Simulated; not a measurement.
Single-point calculation, with input and output: C$_{2}$H$_{2}$

- system: C$_{2}$H$_{2}$
- method: RKS B3LYP-D4/def2-TZVPPD

The input adds 5 ghost centres (basis functions without nuclei or electrons, not drawn) at the places of a partner molecule, so the energy is that in the basis of the pair. The geometry: rigid move from PBE0-D4/def2-TZVP.

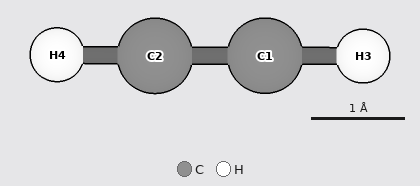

Fig. 1: The input geometry (ball-and-stick view, seen on its broad side; atoms are numbered from 1 in the order of the input). Bond lengths as drawn: C–C 1.20 Å and C–H 1.06 to 1.07 Å.

### Input file
```yaml
crystal:
  periodic: [false, false, false]
  atoms:
    - {symbol: C, position_ang: [-0.596745, -0.516738, -2.188952]}
    - {symbol: C, position_ang: [0.471425, -0.019057, -1.976631]}
    - {symbol: H, position_ang: [-1.545373, -0.959394, -2.383507]}
    - {symbol: H, position_ang: [1.418711, 0.423904, -1.774086]}
basis:
  gaussian:
    orbitals: "def2-TZVPPD.json"
    ghost_atoms:
      - {symbol: Si, position_ang: [-0.066324, 0.186150, 1.867455]}
      - {symbol: Cl, position_ang: [1.797734, 0.961147, 1.457864]}
      - {symbol: H, position_ang: [-0.102663, -1.222775, 1.419401]}
      - {symbol: H, position_ang: [-1.082169, 0.998184, 1.163322]}
      - {symbol: H, position_ang: [-0.266796, 0.266769, 3.333388]}
hamiltonian: {xc: {name: B3LYP}, dispersion: d4}
```

Hardware: 4 threads of Arm Neoverse V2, 23 GiB of memory available, shared host.

Command:
```bash
dft run in.yaml --threads 4 --pin off --events-out ev --progress --plain --max-ram 9574MiB
```

### Output
```
Functional definition: B3LYP
  name "B3LYP"
  cite "Stephens, Devlin, Chabalowski & Frisch, J. Phys. Chem. 98, 11623 (1994) doi:10.1021/j100096a001"
  cite "Becke, Phys. Rev. A 38, 3098 (1988) doi:10.1103/PhysRevA.38.3098"
  cite "Lee, Yang & Parr, Phys. Rev. B 37, 785 (1988) doi:10.1103/PhysRevB.37.785"
  cite "Vosko, Wilk & Nusair, Can. J. Phys. 58, 1200 (1980) doi:10.1139/p80-159"
  parameter a0 = 0.2
  parameter ax = 0.72
  parameter ac = 0.81
  exchange = (1 - a0 - ax)*slater_x + ax*b88_x + a0*exact_x
  correlation = (1 - ac)*vwn_rpa_c + ac*lyp_c
1247 factors; their error is unknown
mean field evaluation 1: about -2100.4786 eV, gradient 4.5e1 eV
mean field evaluation 2: about -2099.1179 eV, gradient 4.8e1 eV
mean field evaluation 4: about -2105.2335 eV, gradient 1.8e-1 eV
mean field evaluation 8: about -2105.2305 eV, gradient 3.9e-1 eV
mean field -2105.23071100 eV, -77.3658016527 hartree, gradient 1.3e-5 eV, S^2 0.000000; 0 other end points of the search recorded, 0 dependent functions left out
reference -2105.23092342 eV, -77.3658094589 hartree; 7, 7 occupied and 251, 251 virtual orbitals, 1247 factors
Total energy: -2105.27888392 eV, -77.3675719748 hartree
```

### Summary

```json
{"quantity": "outcome", "value": "converged"}
{"quantity": "total energy", "value": "−2105.2789 eV"}
{"quantity": "mean-field energy", "value": "−2105.2309 eV"}
{"quantity": "dispersion energy", "value": "−0.0480 eV"}
{"quantity": "SCF solution under orbital rotations", "value": "stable"}
{"quantity": "wall time", "value": "1.8 s (CPU time 6.4 s)"}
{"quantity": "peak memory", "value": "0.49 GiB"}
```
